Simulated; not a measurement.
## Run report: Si3N5 (charge −1), geometry relaxation (part 1 of 2)

The run: geometry relaxation of Si3N5, charge −1. Method and program: RKS PBE0-D4/def2-SVPD.

The geometry: GFN2-xTB start. Figures and captions count atoms from 1; the log counts them from 0 in places.

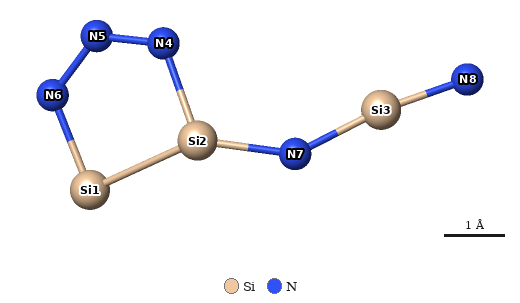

Fig. 1: The structure as given in the input (ball-and-stick view, seen on its broad side; atoms are numbered from 1 in the order of the input). Bond lengths as drawn: N–N 1.26 to 1.31 Å, N–Si 1.57 to 1.75 Å and Si–Si 2.29 Å.

### Input
```yaml
crystal:
  periodic: [false, false, false]
  atoms:
    - {symbol: Si, position_ang: [2.029270, -1.657930, 0.391310]}
    - {symbol: Si, position_ang: [0.330200, -0.495290, -0.622400]}
    - {symbol: Si, position_ang: [-2.736320, 0.180570, -0.308330]}
    - {symbol: N, position_ang: [1.001700, 1.023480, -0.067100]}
    - {symbol: N, position_ang: [2.104290, 0.956800, 0.540260]}
    - {symbol: N, position_ang: [2.760930, -0.149170, 0.762930]}
    - {symbol: N, position_ang: [-1.325550, -0.596240, -0.707200]}
    - {symbol: N, position_ang: [-4.164520, 0.737780, 0.010530]}
basis:
  gaussian: {orbitals: def2-SVPD}
total_charge: -1
hamiltonian: {xc: pbe0, dispersion: d4}
scf: {lower_state_search: "off"}
output: {orbitals: {seedname: orbitals}}
relax: {f_tol: 0.02, max_steps: 100}
```

Command:
```bash
dft run in.yaml --threads 4 --pin off --events-out ev --progress --plain --max-ram 4787MiB
```

### Log
```
Functional definition: PBE0
  name "PBE0"
  cite "Adamo & Barone, J. Chem. Phys. 110, 6158 (1999) doi:10.1063/1.478522"
  cite "Perdew, Burke & Ernzerhof, Phys. Rev. Lett. 77, 3865 (1996) doi:10.1103/PhysRevLett.77.3865"
  parent pbe
  parameter a = 0.25
  parameter kappa = 0.804
  parameter beta = 0.06672455060314922
  exchange = (1 - a)*pbe_x(kappa = kappa, mu = beta*pi^2/3) + a*exact_x
  correlation = pbe_c(beta = beta)
these checks for a lower state are left out or cut short: stability, starts, cluster_reference, orbital_swaps, neighbouring_geometries, increment
1799 factors; integrals over basis functions are off by at most 2.5e-4 eV
mean field evaluation 1: about -31032.4232 eV, gradient 8.0e1 eV
mean field evaluation 2: about -30866.7897 eV, gradient 1.8e2 eV
mean field evaluation 4: about -31045.5289 eV, gradient 2.7e1 eV
mean field evaluation 8: about -31047.8983 eV, gradient 2.1e0 eV
mean field evaluation 16: about -31047.9640 eV, gradient 3.3e-2 eV
mean field evaluation 32: about -31047.9641 eV, gradient 5.8e-6 eV
mean field -31047.96407915 eV, -1140.9916348430 hartree, gradient 5.8e-6 eV, S^2 0.000000; 0 other end points of the search recorded, 0 dependent functions left out
the calculation of the forces begins
reference -31047.96411845 eV, -1140.9916362872 hartree; 39, 39 occupied and 133, 133 virtual orbitals, 1799 factors
relax step   1: F+E_penalty+E_count = -31048.31697779 eV  Δ(F+E_penalty+E_count) = +0.000e0 eV  max|allowed force component| = 2.347e0 eV/Å  Δτ_max = 0.0000 Å  (27 SCF iters, accepted)
these checks for a lower state are left out or cut short: stability, starts, cluster_reference, orbital_swaps, neighbouring_geometries, increment
1799 factors; integrals over basis functions are off by at most 3.1e-4 eV
mean field -31048.46278159 eV, -1141.0099618196 hartree, gradient 1.9e-6 eV, S^2 0.000000; 0 other end points of the search recorded, 0 dependent functions left out
[... from here on the field's lines of each further geometry are left out, up to the last ...]
relax step   2: F+E_penalty+E_count = -31048.81380524 eV  Δ(F+E_penalty+E_count) = -4.968e-1 eV  max|allowed force component| = 1.447e0 eV/Å  Δτ_max = 0.1261 Å  (42 SCF iters, accepted)
relax step   3: F+E_penalty+E_count = -31048.77122929 eV  Δ(F+E_penalty+E_count) = +4.258e-2 eV  max|allowed force component| = 2.228e0 eV/Å  Δτ_max = 0.1934 Å  (30 SCF iters, rejected (line search))
relax step   4: F+E_penalty+E_count = -31048.96303770 eV  Δ(F+E_penalty+E_count) = -1.492e-1 eV  max|allowed force component| = 1.066e0 eV/Å  Δτ_max = 0.0941 Å  (33 SCF iters, accepted)
relax step   5: F+E_penalty+E_count = -31049.01122613 eV  Δ(F+E_penalty+E_count) = -4.819e-2 eV  max|allowed force component| = 7.738e-1 eV/Å  Δτ_max = 0.1000 Å  (26 SCF iters, accepted)
relax step   6: F+E_penalty+E_count = -31049.03015900 eV  Δ(F+E_penalty+E_count) = -1.893e-2 eV  max|allowed force component| = 6.396e-1 eV/Å  Δτ_max = 0.0635 Å  (28 SCF iters, accepted)
relax step   7: F+E_penalty+E_count = -31049.04078362 eV  Δ(F+E_penalty+E_count) = -1.062e-2 eV  max|allowed force component| = 4.067e-1 eV/Å  Δτ_max = 0.0277 Å  (27 SCF iters, accepted)
relax step   8: F+E_penalty+E_count = -31049.04614116 eV  Δ(F+E_penalty+E_count) = -5.358e-3 eV  max|allowed force component| = 3.538e-1 eV/Å  Δτ_max = 0.0557 Å  (28 SCF iters, accepted)
relax step   9: F+E_penalty+E_count = -31049.05556174 eV  Δ(F+E_penalty+E_count) = -9.421e-3 eV  max|allowed force component| = 1.656e-1 eV/Å  Δτ_max = 0.0830 Å  (27 SCF iters, accepted)
relax step  10: F+E_penalty+E_count = -31048.84528356 eV  Δ(F+E_penalty+E_count) = +2.103e-1 eV  max|allowed force component| = 1.734e0 eV/Å  Δτ_max = 0.1909 Å  (31 SCF iters, rejected (line search))
relax step  11: F+E_penalty+E_count = -31049.06225215 eV  Δ(F+E_penalty+E_count) = -6.690e-3 eV  max|allowed force component| = 1.518e-1 eV/Å  Δτ_max = 0.0935 Å  (25 SCF iters, accepted)
relax step  12: F+E_penalty+E_count = -31049.06385372 eV  Δ(F+E_penalty+E_count) = -1.602e-3 eV  max|allowed force component| = 7.188e-2 eV/Å  Δτ_max = 0.0376 Å  (26 SCF iters, accepted)
relax step  13: F+E_penalty+E_count = -31049.06485936 eV  Δ(F+E_penalty+E_count) = -1.006e-3 eV  max|allowed force component| = 6.674e-2 eV/Å  Δτ_max = 0.0475 Å  (27 SCF iters, accepted)
relax step  14: F+E_penalty+E_count = -31049.06562139 eV  Δ(F+E_penalty+E_count) = -7.620e-4 eV  max|allowed force component| = 5.550e-2 eV/Å  Δτ_max = 0.0374 Å  (27 SCF iters, accepted)
relax step  15: F+E_penalty+E_count = -31049.06661069 eV  Δ(F+E_penalty+E_count) = -9.893e-4 eV  max|allowed force component| = 7.786e-2 eV/Å  Δτ_max = 0.0579 Å  (27 SCF iters, accepted)
relax step  16: F+E_penalty+E_count = -31049.06805810 eV  Δ(F+E_penalty+E_count) = -1.447e-3 eV  max|allowed force component| = 8.418e-2 eV/Å  Δτ_max = 0.0621 Å  (27 SCF iters, accepted)
relax step  17: F+E_penalty+E_count = -31049.06792202 eV  Δ(F+E_penalty+E_count) = +1.361e-4 eV  max|allowed force component| = 3.345e-1 eV/Å  Δτ_max = 0.1331 Å  (33 SCF iters, rejected (line search))
relax step  18: F+E_penalty+E_count = -31049.06902636 eV  Δ(F+E_penalty+E_count) = -9.683e-4 eV  max|allowed force component| = 1.196e-1 eV/Å  Δτ_max = 0.0537 Å  (27 SCF iters, accepted)
relax step  19: F+E_penalty+E_count = -31049.06944432 eV  Δ(F+E_penalty+E_count) = -4.180e-4 eV  max|allowed force component| = 1.451e-1 eV/Å  Δτ_max = 0.0774 Å  (26 SCF iters, accepted)
relax step  20: F+E_penalty+E_count = -31049.07033758 eV  Δ(F+E_penalty+E_count) = -8.933e-4 eV  max|allowed force component| = 7.082e-2 eV/Å  Δτ_max = 0.0471 Å  (26 SCF iters, accepted)
relax step  21: F+E_penalty+E_count = -31049.07066547 eV  Δ(F+E_penalty+E_count) = -3.279e-4 eV  max|allowed force component| = 8.157e-2 eV/Å  Δτ_max = 0.0198 Å  (26 SCF iters, accepted)
relax step  22: F+E_penalty+E_count = -31049.06495434 eV  Δ(F+E_penalty+E_count) = +5.711e-3 eV  max|allowed force component| = 2.835e-1 eV/Å  Δτ_max = 0.0793 Å  (28 SCF iters, rejected (line search))
relax step  23: F+E_penalty+E_count = -31049.07206382 eV  Δ(F+E_penalty+E_count) = -1.398e-3 eV  max|allowed force component| = 3.429e-2 eV/Å  Δτ_max = 0.0395 Å  (27 SCF iters, accepted)
relax step  24: F+E_penalty+E_count = -31049.07296615 eV  Δ(F+E_penalty+E_count) = -9.023e-4 eV  max|allowed force component| = 1.138e-1 eV/Å  Δτ_max = 0.0798 Å  (26 SCF iters, accepted)
relax step  25: F+E_penalty+E_count = -31049.07355619 eV  Δ(F+E_penalty+E_count) = -5.900e-4 eV  max|allowed force component| = 8.318e-2 eV/Å  Δτ_max = 0.0358 Å  (27 SCF iters, accepted)
relax step  26: F+E_penalty+E_count = -31049.07424635 eV  Δ(F+E_penalty+E_count) = -6.902e-4 eV  max|allowed force component| = 5.651e-2 eV/Å  Δτ_max = 0.0453 Å  (27 SCF iters, accepted)
relax step  27: F+E_penalty+E_count = -31049.07443751 eV  Δ(F+E_penalty+E_count) = -1.912e-4 eV  max|allowed force component| = 3.625e-2 eV/Å  Δτ_max = 0.0384 Å  (27 SCF iters, accepted)
relax step  28: F+E_penalty+E_count = -31049.07460733 eV  Δ(F+E_penalty+E_count) = -1.698e-4 eV  max|allowed force component| = 4.871e-2 eV/Å  Δτ_max = 0.0414 Å  (27 SCF iters, accepted)
relax step  29: F+E_penalty+E_count = -31049.07466536 eV  Δ(F+E_penalty+E_count) = -5.803e-5 eV  max|allowed force component| = 4.263e-2 eV/Å  Δτ_max = 0.0119 Å  (27 SCF iters, accepted)
relax step  30: F+E_penalty+E_count = -31049.07474530 eV  Δ(F+E_penalty+E_count) = -7.994e-5 eV  max|allowed force component| = 2.532e-2 eV/Å  Δτ_max = 0.0278 Å  (27 SCF iters, accepted)
relax step  31: F+E_penalty+E_count = -31049.07479168 eV  Δ(F+E_penalty+E_count) = -4.638e-5 eV  max|allowed force component| = 2.705e-2 eV/Å  Δτ_max = 0.0246 Å  (27 SCF iters, accepted)
relax step  32: F+E_penalty+E_count = -31049.07485419 eV  Δ(F+E_penalty+E_count) = -6.250e-5 eV  max|allowed force component| = 3.126e-2 eV/Å  Δτ_max = 0.0222 Å  (27 SCF iters, accepted)
relax step  33: F+E_penalty+E_count = -31049.07491925 eV  Δ(F+E_penalty+E_count) = -6.507e-5 eV  max|allowed force component| = 3.460e-2 eV/Å  Δτ_max = 0.0223 Å  (27 SCF iters, accepted)
relax step  34: F+E_penalty+E_count = -31049.07496826 eV  Δ(F+E_penalty+E_count) = -4.901e-5 eV  max|allowed force component| = 5.872e-2 eV/Å  Δτ_max = 0.0471 Å  (26 SCF iters, accepted)
relax step  35: F+E_penalty+E_count = -31049.07505565 eV  Δ(F+E_penalty+E_count) = -8.739e-5 eV  max|allowed force component| = 6.026e-2 eV/Å  Δτ_max = 0.0250 Å  (27 SCF iters, accepted)
relax step  36: F+E_penalty+E_count = -31049.07514437 eV  Δ(F+E_penalty+E_count) = -8.872e-5 eV  max|allowed force component| = 4.026e-2 eV/Å  Δτ_max = 0.0042 Å  (30 SCF iters, accepted)
relax step  37: F+E_penalty+E_count = -31049.07525245 eV  Δ(F+E_penalty+E_count) = -1.081e-4 eV  max|allowed force component| = 1.290e-2 eV/Å  Δτ_max = 0.0181 Å  (27 SCF iters, accepted)
the calculation of the forces begins
reference -31048.73466446 eV, -1141.0199533305 hartree; 39, 39 occupied and 133, 133 virtual orbitals, 1799 factors
relax step  38: F+E_penalty+E_count = -31049.07532780 eV  Δ(F+E_penalty+E_count) = -7.536e-5 eV  max|allowed force component| = 9.028e-3 eV/Å  Δτ_max = 0.0289 Å  (27 SCF iters, accepted)
these checks for a lower state are left out or cut short: stability, starts, cluster_reference, orbital_swaps, neighbouring_geometries, increment
1799 factors; integrals over basis functions are off by at most 3.9e-4 eV
mean field -31048.73444050 eV, -1141.0199451002 hartree, gradient 1.6e-6 eV, S^2 0.000000; 0 other end points of the search recorded, 0 dependent functions left out
the calculation of the forces begins
reference -31048.73448005 eV, -1141.0199465537 hartree; 39, 39 occupied and 133, 133 virtual orbitals, 1799 factors
relax step  39: F+E_penalty+E_count = -31049.07536482 eV  Δ(F+E_penalty+E_count) = -3.701e-5 eV  max|allowed force component| = 1.147e-2 eV/Å  Δτ_max = 0.0323 Å  (27 SCF iters, accepted)
```

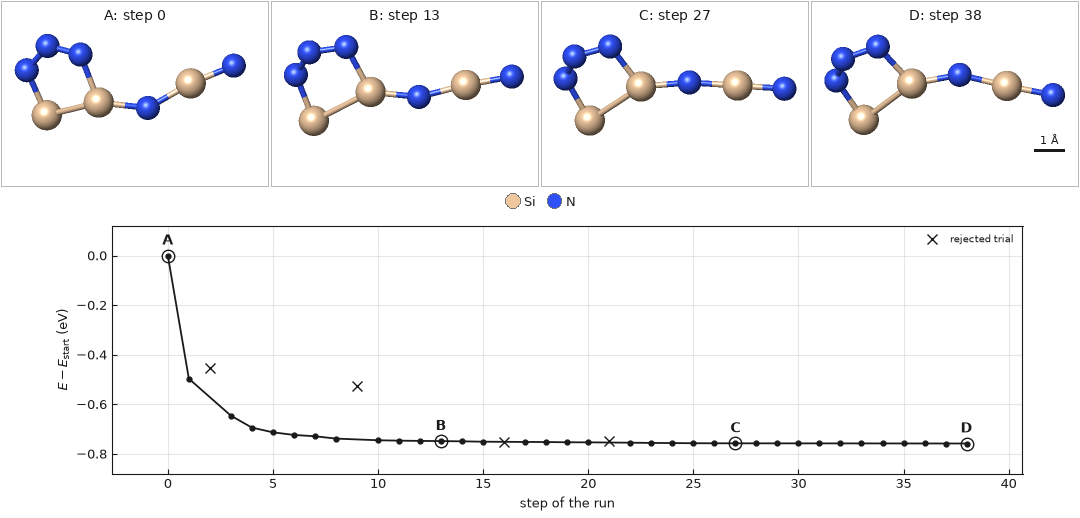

Fig. 2: Frames of the relaxation (ball-and-stick view, seen at a tilt) above the curves, on which the letters mark them (the first geometry is step 0 here and step 1 in the log).

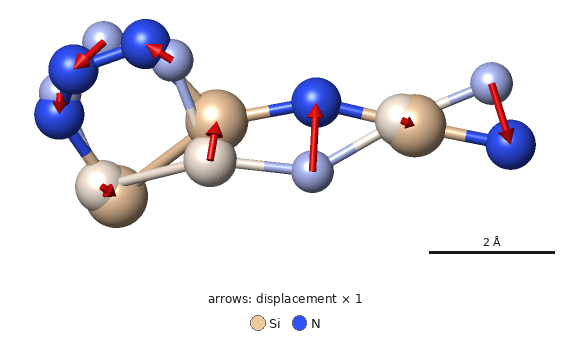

Fig. 3: Start (faint) and end (solid) with the displacements as red arrows, at true length (ball-and-stick view, seen at a tilt). The two geometries are laid on each other by the best rigid fit. The atom that moves furthest after the best rigid fit is N7 (1.12 Å). By element the largest moves are N 1.12 Å, Si 0.66 Å. Among the contacts that change: Si1–Si2 2.295 → 2.457 Å, Si3–N7 1.659 → 1.633 Å, Si2–N7 1.661 → 1.635 Å, Si2–N4 1.751 → 1.772 Å. Among the angles that change: Si2–N7–Si3 143.8° → 156.2°, Si2–Si1–N6 88.0° → 77.2°, Si2–N4–N5 116.3° → 107.4°. Over 38 geometry steps the energy falls by 0.758 eV. The largest force component goes from 2.3 to 0.011 eV/Å. The line search rejected the trial steps at points 2, 9, 16, 21 (counted from 0) and went back. (Atoms are counted from 1 in the order of the input.)

```
Total energy: -31049.07540437 eV, -1141.0324752913 hartree
Atom 0 at     1.798748    -1.862770     0.300758 Å, force     0.001660     0.006263    -0.000010 eV/Å
Atom 1 at     0.240339    -0.019411    -0.156491 Å, force    -0.002205     0.001758     0.002261 eV/Å
Atom 2 at    -2.950242     0.102349    -0.333166 Å, force    -0.000242    -0.000014     0.000268 eV/Å
Atom 3 at     1.426897     1.268090     0.113855 Å, force     0.001619    -0.007090     0.000462 eV/Å
Atom 4 at     2.575710     0.728178     0.124374 Å, force    -0.001004     0.005836    -0.002530 eV/Å
Atom 5 at     2.764278    -0.472661     0.573858 Å, force    -0.004354    -0.005892     0.000599 eV/Å
Atom 6 at    -1.354086     0.335382    -0.080450 Å, force    -0.006940    -0.002276    -0.002366 eV/Å
Atom 7 at    -4.501643    -0.079156    -0.542738 Å, force     0.011466     0.001414     0.001315 eV/Å
Dipole moment:     1.161324    -0.236429     0.088427 e Å
Checks for a lower state left out: stability, starts, cluster_reference, orbital_swaps, neighbouring_geometries, increment
```

### Trajectory as extended XYZ (Å, eV, eV/Å), 26 of the 39 frames kept, from step=1 to step=39
```
8
Properties=species:S:1:pos:R:3:forces:R:3 step=1 energy=-31048.31698
Si    2.0293   -1.6579    0.3913    1.5078  -1.8981   0.5510
Si    0.3302   -0.4953   -0.6224   -1.6151   0.6215  -0.6194
Si   -2.7363    0.1806   -0.3083    0.8260  -0.3375  -0.2432
N     1.0017    1.0235   -0.0671   -0.7527   0.4731   0.4940
N     2.1043    0.9568    0.5403    0.7319   2.3471  -0.7527
N     2.7609   -0.1492    0.7629   -0.6134  -1.4360   0.3823
N    -1.3256   -0.5962   -0.7072    0.4027   0.0363   0.0936
N    -4.1645    0.7378    0.0105   -0.4873   0.1935   0.0943
8
Properties=species:S:1:pos:R:3:forces:R:3 step=3 energy=-31048.77123 accepted=F
Si    2.2052   -1.8164    0.2981    0.0608   1.5591   0.6076
Si    0.2989   -0.4089   -0.4962    0.1217  -0.1298   0.3575
Si   -2.7594    0.1692   -0.3208   -0.1339  -0.0514   0.0129
N     0.9826    1.1372    0.0210    2.0698   0.4378  -0.2000
N     2.2425    0.9921    0.2896   -2.2278  -2.0561   1.2473
N     2.5735   -0.2089    0.9125   -0.1288   0.2364  -1.9511
N    -1.3289   -0.5797   -0.6514    0.1422   0.0075  -0.0414
N    -4.2143    0.7154   -0.0527    0.0959  -0.0035  -0.0328
8
Properties=species:S:1:pos:R:3:forces:R:3 step=4 energy=-31048.96304
Si    2.1356   -1.7823    0.3524    0.4198   0.5799   0.1723
Si    0.3098   -0.4255   -0.5380   -0.2203  -0.0162   0.1955
Si   -2.7453    0.1672   -0.3203    0.0373  -0.0930  -0.0251
N     0.9811    1.1141    0.0040    0.7339   0.2933   0.3051
N     2.1930    0.9904    0.3715   -0.1960  -1.0657   0.0059
N     2.6387   -0.1974    0.8371   -0.8662   0.2813  -0.5873
N    -1.3220   -0.5856   -0.6795    0.1136  -0.0111  -0.0543
N    -4.1908    0.7192   -0.0272   -0.0221   0.0316  -0.0122
8
Properties=species:S:1:pos:R:3:forces:R:3 step=6 energy=-31049.03016
Si    2.0932   -1.7994    0.3737   -0.0327   0.0660  -0.0727
Si    0.3060   -0.3427   -0.4813    0.1075  -0.0415   0.1127
Si   -2.7799    0.1399   -0.3175   -0.0283  -0.0576  -0.0416
N     1.0718    1.1978    0.0164    0.1294  -0.1448  -0.0999
N     2.2796    0.9443    0.3104   -0.0807  -0.6158   0.3174
N     2.5968   -0.2406    0.8207   -0.0874   0.6396  -0.2659
N    -1.3138   -0.5341   -0.6664   -0.0800   0.1615   0.0643
N    -4.2538    0.6349   -0.0560    0.0722  -0.0073  -0.0141
```

The PBE0-D4/def2-SVPD relaxation behind this (8 atoms in its input) took 2.1 min (wall time) on 4 threads of Arm Neoverse V1. The host was shared with other jobs. The program was a development build.
